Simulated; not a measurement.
# ZnCu2GeS4: unfolded bands, part 2 of 2

Wanted: the spectral function A(k,E) of ZnCu2GeS4 along the parent's path.

DFT, LDA, plane-wave PAW, default files, scalar-relativistic (the session's first sound run).

So far: Starting point; Effective bands.

### 2. Effective bands (continued)

The intensity has structure finer than the step of the table below, so its rows give means over 2 eV, whole bins alone (the curve runs from -27.2 to 1.46 eV). Peaks (eV: height): Ge K-beta valence -13.4: 49.7, -5.2: 100.0; Ge K-beta valence, E along x -13.4: 48.6, -5.3: 104; Ge K-beta valence, E along y -13.4: 50.6, -5.1: 97.4; Ge K-beta valence, E along z -13.4: 49.8, -5.3: 99.2; Ge L3-N1 -14.6: 53.2, -8.9: 99.9.

Shapes are the site's partial DOS without matrix elements, which overweights lines from ligand s bands. The intensity by emission energy less the core level's binding energy, zero at the valence-band maximum; means over each step; 7 of 12 lines; values in % of the unpolarised maximum:

| emission energy less the core level's binding energy (eV) | Ge K-beta valence | Ge K-beta valence, E along x | Ge K-beta valence, E along y | Ge K-beta valence, E along z | Ge L3-N1 | Zn L-alpha | Cu L-alpha |
| --- | --- | --- | --- | --- | --- | --- | --- |
| -26 | 1.21 | 1.19 | 1.22 | 1.22 | 0.650 | 0.127 | 0.0604 |
| -24 | 1.60 | 1.58 | 1.61 | 1.61 | 0.914 | 0.160 | 0.0728 |
| -22 | 2.25 | 2.21 | 2.28 | 2.27 | 1.39 | 0.207 | 0.0899 |
| -20 | 3.50 | 3.42 | 3.55 | 3.53 | 2.44 | 0.280 | 0.115 |
| -18 | 6.39 | 6.22 | 6.50 | 6.46 | 5.65 | 0.403 | 0.157 |
| -16 | 15.8 | 15.2 | 16.1 | 16.0 | 24.2 | 0.661 | 0.264 |
| -14 | 41.8 | 40.6 | 42.7 | 42.0 | 39.0 | 1.35 | 0.631 |
| -12 | 30.9 | 30.6 | 31.3 | 30.8 | 15.0 | 2.24 | 0.559 |
| -10 | 18.4 | 17.9 | 18.6 | 18.8 | 47.1 | 7.04 | 0.748 |
| -8 | 34.5 | 32.4 | 35.2 | 35.7 | 54.8 | 56.2 | 1.57 |
| -6 | 84.6 | 86.4 | 82.2 | 85.1 | 12.5 | 29.2 | 5.85 |
| -4 | 71.7 | 73.1 | 72.8 | 69.2 | 7.90 | 7.16 | 26.7 |
| -2 | 39.9 | 43.2 | 36.7 | 40.0 | 12.3 | 2.67 | 72.0 |
| 0 | 19.5 | 22.5 | 16.6 | 19.5 | 3.94 | 1.13 | 20.1 |

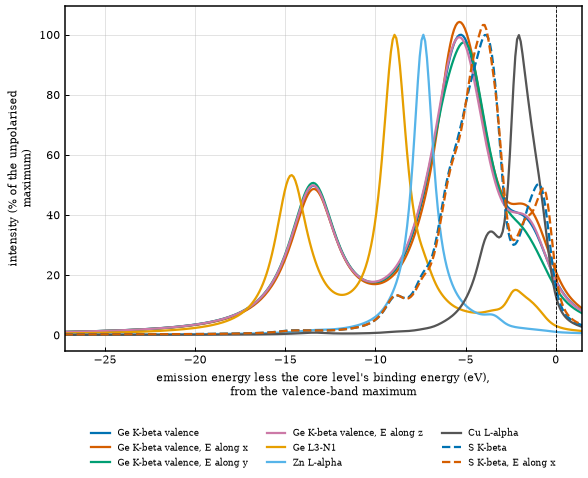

Intensity, plotted against emission energy less the core level's binding energy.

Sums over each group's atoms; left-over states aren't shared out by site. Site centres, by row:

| group | element | shell | occupied states | centre of occupied part (eV) | centre up to the window's top (eV) |
| --- | --- | --- | --- | --- | --- |
| Ge1 | Ge | 4s | 2.602 | -10.34 | -6.591 |
| Ge1 | Ge | 4p | 4.403 | -7.188 | -1.697 |
| Ge1 | Ge | 3d | 20 | -25.72 | -25.72 |
| Zn3 | Zn | 4s | 1.552 | -7.449 | -1.777 |
| Zn3 | Zn | 3d | 19.94 | -7.194 | -7.179 |
| Cu5 | Cu | 4s | 2.484 | -7.978 | -3.634 |
| Cu5 | Cu | 3d | 39.18 | -2.337 | -2.275 |
| S9 | S | 3s | 7.017 | -12.55 | -11.16 |
| S9 | S | 3p | 19.11 | -4.165 | -3.28 |
| S13 | S | 3s | 3.493 | -12.57 | -11.11 |
| S13 | S | 3p | 9.587 | -4.189 | -3.347 |
| S15 | S | 3s | 3.498 | -12.55 | -11.12 |
| S15 | S | 3p | 9.605 | -4.167 | -3.334 |

The broadened DOS, unweighted empty DOS has structure finer than the step of the table below, so its rows give means over 0.5 eV, whole bins alone (the curve runs from -0.942 to 3.96 eV). Peaks (eV: height): 1.36: 5.55, 2.96: 10.0.

Table of broadened DOS, unweighted empty DOS by E, zero at the valence-band maximum; means over each step:

```csv
E (eV),"broadened DOS, unweighted empty DOS (states/eV/cell)"
0.0,7.5e-4
0.5,0.152
1.0,2.70
1.5,4.55
2.0,1.97
2.5,6.17
3.0,9.68
3.5,7.34
```

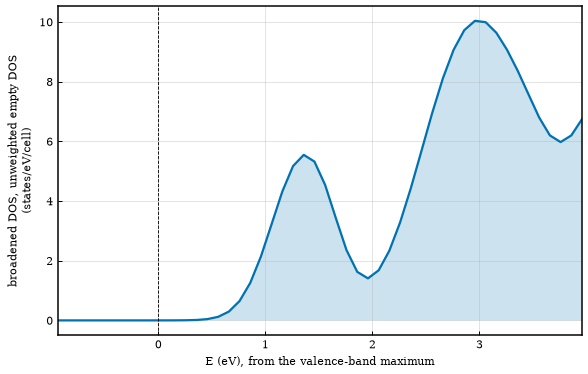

Broadened DOS, unweighted empty DOS, plotted against E.

The spectra weight each projected shell by its atomic cross section (Dirac–Hartree–Slater) and angular factor, for unpolarised light with the analyser at 54.7° from the beam. Broadening, on top of any smearing of the DOS itself: a Gaussian of 0.45 eV and a Lorentzian of 0.05 eV plus 0.08 times the binding energy (full widths), Fermi edge at 300 K. Curves are cut 10 eV under the photon energy, above any shell that the free atom's threshold puts out of reach, or at the lower edge of the window: 11.2 eV at 21.2 eV, 27.3 eV at 60 eV, 27.3 eV at 1486.7 eV, 27.3 eV at 2150 eV and 27.3 eV at 8047.8 eV. A star in tables and legends marks shells that hold the states left over by the projection (1.0 % of the filled ones), a stand-in for orbitals that the files don't project on. Dipole terms alone, which is rough above 3 keV; no background, satellites or final-state effects.

Share of each shell in the spectrum's area (%), by photon energy:

| shell | 21.2 eV | 60 eV | 1486.7 eV | 2150 eV | 8047.8 eV |
| --- | --- | --- | --- | --- | --- |
| Ge 4s | 0.0 | 0.3 | 1.6 | 2.7 | 11.8 |
| Ge 4p | 2.8 | 0.1 | 1.4 | 1.9 | 3.2 |
| Ge 3d | 0.0 | 11.0 | 30.3 | 27.6 | 11.6 |
| Zn 4s | 0.0 | 0.1 | 0.5 | 0.9 | 3.6 |
| Zn 3d | 9.4 | 24.2 | 18.7 | 16.6 | 6.4 |
| Cu 4s | 0.1 | 0.1 | 0.6 | 1.0 | 4.0 |
| Cu 3d | 37.7 | 51.6 | 26.8 | 23.4 | 8.6 |
| S 3s | 0.0 | 3.5 | 11.7 | 17.0 | 43.7 |
| S 3p | 49.8 | 9.1 | 8.4 | 8.8 | 6.8 |

Cross sections used, in Mb an electron:

```csv
shell,21.2 eV,60 eV,1486.7 eV,2150 eV,8047.8 eV
Ge 4s,0.0022,0.075,7.4e-4,3.7e-4,2.2e-5
Ge 4p,0.73,0.023,3.6e-4,1.5e-4,3.5e-6
Ge 3d,-,0.46,0.0019,5.3e-4,3.0e-6
Zn 4s,0.018,0.040,4.0e-4,1.9e-4,1.1e-5
Zn 3d,0.39,0.93,0.0011,2.9e-4,1.5e-6
Cu 4s,0.027,0.028,2.8e-4,1.4e-4,7.6e-6
Cu 3d,0.80,1.0,8.0e-4,2.1e-4,1.0e-6
S 3s,-,0.19,9.8e-4,4.3e-4,1.5e-5
S 3p,1.1,0.18,2.5e-4,8.0e-5,8.4e-7
```

States with weight above 0.08 nearest the zero at A of the zone, within the window kept, -9.1 to 4.9 eV (levels that the program groups as degenerate share a row):

```
E (eV)  weight, total
 -2.30           0.41
 -2.08           0.62
 -2.00           0.70
 -1.81           0.08
 -1.71           0.14
 -1.44           0.79
 -0.56           1.35
 -0.37           1.30
  0.94           0.79
  2.29           0.26
```

At this lattice the functional leaves a pressure of -3.7 GPa, which narrows the bands against the functional's own equilibrium.

### 3. With spin–orbit coupling

This step: DFT, LDA, plane-wave PAW, default files, with spin-orbit coupling.

Spin–orbit coupling splits and shifts levels of heavy atoms, so the bands are solved again with spinors.

input.yaml

```yaml
crystal:
  lattice:
    - [7.4029556, 0.0, 0.0]
    - [0.0, 6.4698406, 0.0]
    - [0.0, 0.0, 6.1520829]
  atoms:
    - { symbol: Ge, position: [0.0, 0.16939163, 0.000319] }
    - { symbol: Ge, position: [0.5, 0.83060837, 0.500319] }
    - { symbol: Zn, position: [0.0, 0.84324272, 0.49938771] }
    - { symbol: Zn, position: [0.5, 0.15675728, 0.99938771] }
    - { symbol: Cu, position: [0.24636144, 0.67245439, 0.00603672] }
    - { symbol: Cu, position: [0.75363856, 0.67245439, 0.00603672] }
    - { symbol: Cu, position: [0.25363856, 0.32754561, 0.50603672] }
    - { symbol: Cu, position: [0.74636144, 0.32754561, 0.50603672] }
    - { symbol: S, position: [0.25495252, 0.66074831, 0.37585625] }
    - { symbol: S, position: [0.74504748, 0.66074831, 0.37585625] }
    - { symbol: S, position: [0.24504748, 0.33925169, 0.87585625] }
    - { symbol: S, position: [0.75495252, 0.33925169, 0.87585625] }
    - { symbol: S, position: [0.0, 0.84263022, 0.878945] }
    - { symbol: S, position: [0.5, 0.15736978, 0.378945] }
    - { symbol: S, position: [0.0, 0.17822431, 0.36656234] }
    - { symbol: S, position: [0.5, 0.82177569, 0.86656234] }
kpoints:
  mp_grid: { grid: [4, 4, 4] }
scf:
  occupations: { method: fermi_dirac, width: 0.02 }
  n_extra_bands: 32
hamiltonian:
  xc: lda
  pseudopotentials: { kind: paw_fr }
output:
  forces: true
  stress: true
  eigenstates:
    kpoints:
      - [0.0, 0.0, 0.0]
      - [0.08304783, -0.04190408, 0.0]
      - [0.16609567, -0.08380817, 0.0]
      - [0.2491435, -0.12571225, 0.0]
      - [0.33219133, -0.16761633, 0.0]
      - [0.41523917, -0.20952042, 0.0]
      # [... 48 more points ...]
      - [-0.280251, 0.07811017, -0.5]
      - [-0.335616, -0.005698, -0.5]
    e_range: [-12.0, 8.0]
    unfold: { supercell_matrix: [[2, 0, 0], [-1, -2, 0], [0, 0, -1]] }
magnetization:
  noncollinear: true
  spin_orbit: true
```

Launch:

```
$ dft run input.yaml --threads 4 --pin off --max-ram 10240MiB --backend cpu --events-out ev --progress --plain --runs-dir out
```

Numbers of over 12 decimals in the logs are rounded to 6 here.

The program printed:

```text
[...]
non-collinear run that drives no moment, with spin-orbit: no starting moment large enough to seed its density (crystal.atoms[].spin), no starting occupations that ask for one, no magnetisation constraint and no magnetic field, so the semilocal B_xc is pinned to zero
Crystal: 16 atoms, lattice volume = 294.660 Å³
Basis set: ecut = 420 eV, 5737 PW (Γ)
Bands: 208, of which v1, the nominal top of the filled ones, is band 176 counted from 1 (175 counted from 0)
Symmetry: 4 space group operations + 4 with time reversal
[...]
k-points: 27 of 64 (time reversal used)
Projection manifold: j_resolved (fully-relativistic pseudo-atomic orbitals)
[...]
SCF iter   1: F=—  HF=-48113.409708 eV  |F-HF|=—  |Δ(HF+E_count)|=         —  Δρ=4.52e-2  dr2=3.92e0  dr2_m=0.00e0 (ungated)  ethr=3.10e-3  |M|=0.00e0 ∫|m|=0.00e0 μB  |m|>n=0.0e0 m-floor=0.0e0 τ_xc=0.0e0  β_m=0.30  ⟨swp⟩=6.2  Hψ=24856  notcnv=0  defer=371
[...]
spin=Noncollinear: Resta preconditioning applied to the charge; magnetization (m_x, m_y, m_z) channels mix plain (no charge-response kernel on spin).
SCF iter   2: F=—  HF=-48112.876114 eV  |F-HF|=—  |Δ(HF+E_count)|=   5.34e-1  Δρ=2.49e-2  dr2=1.55e0  dr2_m=0.00e0 (ungated)  ethr=2.23e-3  |M|=0.00e0 ∫|m|=0.00e0 μB  |m|>n=0.0e0 m-floor=0.0e0 τ_xc=0.0e0  β_m=0.43  ⟨swp⟩=2.0  Hψ=7655  notcnv=0  defer=754
[...]
SCF iter  11: F=-48112.450597 eV  HF=-48112.450597 eV  |F-HF|=4.28e-9  |Δ(HF+E_count)|=   1.13e-7  Δρ=2.88e-6  dr2=2.60e-8  dr2_m=0.00e0 (ungated)  ethr=5.68e-11  |M|=0.00e0 ∫|m|=0.00e0 μB  |m|>n=0.0e0 m-floor=0.0e0 τ_xc=0.0e0  ⟨swp⟩=11.8  Hψ=26504  notcnv=0
SCF 1 converged in 11 iterations: F = -48112.450597 eV  dr2 = 2.60e-8
[...]
NSCF: frozen V_eff on 56 k-points
SCF converged after 11 iterations
Magnetization: |M| = 0.0000 μB,  M = (+0.0000, +0.0000, +0.0000) μB
Absolute magnetization: 0.0000 μB (∫|m|)
  site 0: m = (+0.0000, +0.0000, +0.0000) μB, |m| = 0.0000 μB  (R = 0.92 Å)
  site 1: m = (+0.0000, +0.0000, +0.0000) μB, |m| = 0.0000 μB  (R = 0.92 Å)
  site 2: m = (+0.0000, +0.0000, +0.0000) μB, |m| = 0.0000 μB  (R = 0.96 Å)
  site 3: m = (+0.0000, +0.0000, +0.0000) μB, |m| = 0.0000 μB  (R = 0.96 Å)
  site 4: m = (+0.0000, +0.0000, +0.0000) μB, |m| = 0.0000 μB  (R = 0.94 Å)
  site 5: m = (+0.0000, +0.0000, +0.0000) μB, |m| = 0.0000 μB  (R = 0.94 Å)
  site 6: m = (+0.0000, +0.0000, +0.0000) μB, |m| = 0.0000 μB  (R = 0.94 Å)
  site 7: m = (+0.0000, +0.0000, +0.0000) μB, |m| = 0.0000 μB  (R = 0.94 Å)
  site 8: m = (+0.0000, +0.0000, +0.0000) μB, |m| = 0.0000 μB  (R = 0.93 Å)
  site 9: m = (+0.0000, +0.0000, +0.0000) μB, |m| = 0.0000 μB  (R = 0.93 Å)
  site 10: m = (+0.0000, +0.0000, +0.0000) μB, |m| = 0.0000 μB  (R = 0.93 Å)
  site 11: m = (+0.0000, +0.0000, +0.0000) μB, |m| = 0.0000 μB  (R = 0.93 Å)
  site 12: m = (+0.0000, +0.0000, +0.0000) μB, |m| = 0.0000 μB  (R = 0.92 Å)
  site 13: m = (+0.0000, +0.0000, +0.0000) μB, |m| = 0.0000 μB  (R = 0.92 Å)
  site 14: m = (+0.0000, +0.0000, +0.0000) μB, |m| = 0.0000 μB  (R = 0.93 Å)
  site 15: m = (+0.0000, +0.0000, +0.0000) μB, |m| = 0.0000 μB  (R = 0.93 Å)
Free energy (F): -48112.450597 eV
[...]
Internal energy: -48112.450597 eV  (E = F + TS)
E sigma→0 (E₀):  -48112.450597 eV
Entropy (-TS):   -0.000000 eV (-0.000 meV/atom)
Fermi energy:    8.347045 eV
[...]
--- Forces (eV/Å), atoms counted from 1 ---
  atom   1  Ge     0.00000000    -0.03458935     0.00505465
  atom   2  Ge     0.00000000     0.03458935     0.00505465
  atom   3  Zn     0.00000000     0.02267690    -0.00552034
  atom   4  Zn     0.00000000    -0.02267690    -0.00552034
  atom   5  Cu     0.07110666    -0.03328242     0.00720908
  atom   6  Cu    -0.07110666    -0.03328242     0.00720908
  atom   7  Cu    -0.07110666     0.03328242     0.00720908
  atom   8  Cu     0.07110666     0.03328242     0.00720908
  atom   9  S     -0.10497081    -0.18491750    -0.12395450
  atom  10  S      0.10497081    -0.18491750    -0.12395450
  atom  11  S      0.10497081     0.18491750    -0.12395450
  atom  12  S     -0.10497081     0.18491750    -0.12395450
  atom  13  S     -0.00000000    -0.25662430     0.02296662
  atom  14  S     -0.00000000     0.25662430     0.02296662
  atom  15  S      0.00000000     0.08697193     0.21098374
  atom  16  S      0.00000000    -0.08697193     0.21098374
  max |Σ_I F_I| component: 1.23e-5 eV/Å
--- Stress (GPa, compression-positive) ---
       -3.566552       0.000000       0.000000
        0.000000      -3.671979       0.000000
        0.000000       0.000000      -3.800465
  P = ⅓ Tr σ = -3.6797 GPa (-36.797 kbar)
--- Band table (eV; the first three rows and the last of 27) ---
  k-point 0: bands = [... 172 lower, 7.9201, 7.9201, 8.1162, 8.1162, 8.5775, 8.5775, 9.1354, 9.1354, ... 28 higher]
  k-point 1: bands = [... 172 lower, 7.7589, 7.7589, 7.9814, 7.9814, 8.9881, 8.9881, 9.1807, 9.1807, ... 28 higher]
  k-point 2: bands = [... 172 lower, 7.7476, 7.7476, 7.7476, 7.7476, 9.0528, 9.0528, 9.0528, 9.0528, ... 28 higher]
  k-point 26: bands = [... 172 lower, 7.1222, 7.1222, 7.1453, 7.1453, 9.7342, 9.7342, 9.7411, 9.7411, ... 28 higher]
```

It took 14 min on 4 threads of Arm Neoverse V2, shared host; peak memory 5.4 GiB; 55 min of CPU time.

Numbers from this step:

| Property | Result |
| --- | --- |
| free energy | -48112.4506 eV |
| Fermi energy | 8.347 eV |
| pressure | -3.680 GPa |
| gap on the k-mesh | 0.4612 eV |

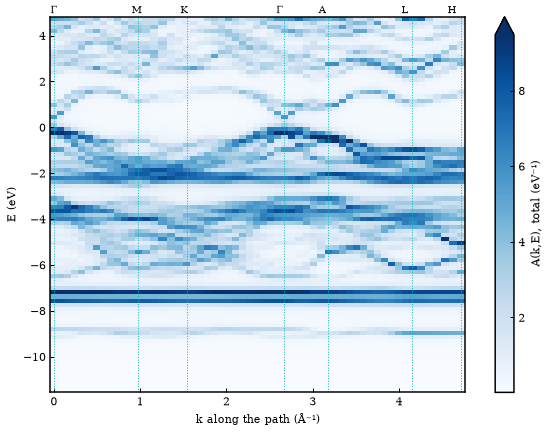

A(k,E), total over k along the path and E. Zero: valence-band maximum.

Peaks of A(k,E) at the labelled points: for each region the eleven nearest the zero at most, each over 6 % of that point's highest, and the highest may be left out; weight and spread sum the levels within three half widths or 0.3 eV, so near peaks share levels. Peaks of the spectral function, the first 40 of 66 rows:

```csv
point,weight on,E (eV),A (1/eV),weight near the peak,rms spread of levels (eV)
Γ,total,-2.43,4.603,2.837,0.12
Γ,total,-2.19,6.743,3.064,0.14
Γ,total,-1.79,4.821,1.317,0.064
Γ,total,-1.47,3.32,0.856,0.115
Γ,total,-0.97,5.668,1.395,0.051
Γ,total,-0.23,13.39,5.366,0.115
Γ,total,-0.01,7.782,4.41,0.102
Γ,total,0.45,5.602,1.295,0
Γ,total,1.01,4.263,1.015,0
Γ,total,2.41,1.93,0.413,0
Γ,total,2.71,2.472,0.871,0.086
M,total,-2.51,4.581,1.999,0.12
M,total,-2.15,7.752,4.664,0.149
M,total,-2.05,7.997,5.098,0.164
M,total,-1.93,8.066,4.1,0.127
M,total,-1.61,5.98,3.118,0.172
M,total,-1.49,5.374,2.979,0.137
M,total,-1.31,5.731,2.219,0.112
M,total,-0.57,3.989,0.987,0.025
M,total,-0.21,0.81,0.189,0.133
M,total,1.21,3.453,0.879,0.016
M,total,2.23,3.765,0.956,0.021
K,total,-2.15,8.308,4.655,0.144
K,total,-1.99,8.62,4.917,0.161
K,total,-1.59,5.836,3.104,0.148
K,total,-1.45,5.365,2.488,0.13
K,total,-0.83,3.713,1.236,0.061
K,total,-0.39,0.593,0.081,0.023
K,total,1.37,1.048,0.527,0.113
K,total,1.59,1.441,0.527,0.113
K,total,2.53,6.046,1.504,0.004
K,total,3.13,2.13,0.804,0.14
K,total,3.43,1.261,0.697,0.169
A,total,-3.23,5.565,2.366,0.073
A,total,-3.09,7.108,2.366,0.073
A,total,-2.31,4.356,2.198,0.1
A,total,-2.03,8.239,3.764,0.136
A,total,-1.43,6.848,1.85,0.093
A,total,-0.55,12.4,5.282,0.095
A,total,-0.37,12.05,5.282,0.095
```

Edge weights, by row:

```csv
state (among the solved points),E (eV),k1,k2,k3,weight
valence top,0,0,0,0,0.726
valence top,0,0,0.5,0,0.231
valence top,0,0.5,0.75,0,0.021
valence top,0,0.5,0.25,0,0.021
conduction bottom,0.461,0,0,0,0.648
conduction bottom,0.461,0,0.5,0,0.219
conduction bottom,0.461,0.5,0.25,0,0.067
conduction bottom,0.461,0.5,0.75,0,0.067
```

Levels are drawn here with a half width of 0.08 eV, so heights of A(k,E) don't compare between steps with other widths.

The two runs compared:

```
              quantity  this run  base run  difference
gap on the k-mesh (eV)   0.46121   0.46272    -0.00150
```

At this level the gap is 0.46 eV on the k-mesh of the self-consistent run, which can miss the band edges. Forces of up to 0.26 eV/Å remain, so this geometry is not at rest at this level. At -3.7 GPa the cell is away from the equilibrium volume of this level: left free, it would shrink.

### 4. Results

| Item | Value |
| --- | --- |
| least gap of the main run, on its meshes and path | 0.46 eV |
| valence top among the solved points | 0.00 eV, weight 0.73 at (0.00, 0.00, 0.00) of the small cell's zone |
| conduction bottom among the solved points | 0.46 eV, weight 0.65 at (0.00, 0.00, 0.00) of the small cell's zone |
| weight of the stored levels near the edges (6 eV each way at most) held by levels of under half a state | 59 %, in 19.9 levels a point |
| strongest listed peak within 13 eV of the zero, at 1486.7 eV | 2.1 eV binding, mostly Cu 3d |
| strongest listed peak within 13 eV of the zero, at 21.2 eV | 2.1 eV binding, mostly Cu 3d |
| Zn 3d centre of the filled part | -7.19 eV (10.0 states an atom) |

What this shows: In ZnCu2GeS4, 11 % of the unfolded weight of the stored levels near the edges (6 eV each way at most) lies in levels of weight 0.8 or more, which follow one band of the small cell, and 59 % in levels under 0.5 (counting the strongest levels, 40 or so a point); close or degenerate levels can share a band's weight without a visible splitting, and the cell has a gap of 0.46 eV. At 21.2 eV the valence spectrum has its highest listed peaks within 10.8 eV at 2.1 eV (Cu 3d), 3.8 eV (S 3p) and 7.3 eV (Zn 3d). At 1486.7 eV the valence spectrum has its highest listed peaks within 13 eV at 2.1 eV (Cu 3d), 3.7 eV (Cu 3d) and 7.4 eV (Zn 3d). The shell named is the one with most of the intensity, cross sections included, not always the one with most states there. In the main run, from 1486.7 eV towards hard X-rays the S 3s share grows by 32 points, as its cross section falls more slowly with photon energy than those of the shells it gains on. With spin-orbit coupling on, the gap stays within 0.02 eV. The structure comes from a computed Materials Project entry, not from a measurement. Semilocal functionals put filled localised shells such as Ge 3d too near the top of the filled states. Semilocal Kohn–Sham gaps are too small. The small cell is a construct: the lattice that results if the sites told apart by the superstructure are taken as alike. No such crystal need exist. Point labels of the unfolded spectra are those of the small cell's ideal zone; band tables of other cells use their own zones, and a strained cell shifts the points a little. In an ordered cell, fractional weights come from the new period, which folds the small cell's bands onto each other and mixes them.

[Logs are printed without paths, hosts, clocks, repeated set-up lines and the standing remarks that a program may print on its own settings, such as how far it seeks lower states.]

[Hosts, paths, dates, database ids (printed as entryN), source tags and the programs' standing remarks are cut or masked in the printed files.]

[Maps of the electrostatic potential energy from the program leave out the sawtooth potential of an applied field or a dipole correction, so their vacuum need not be flat; work functions include it.]
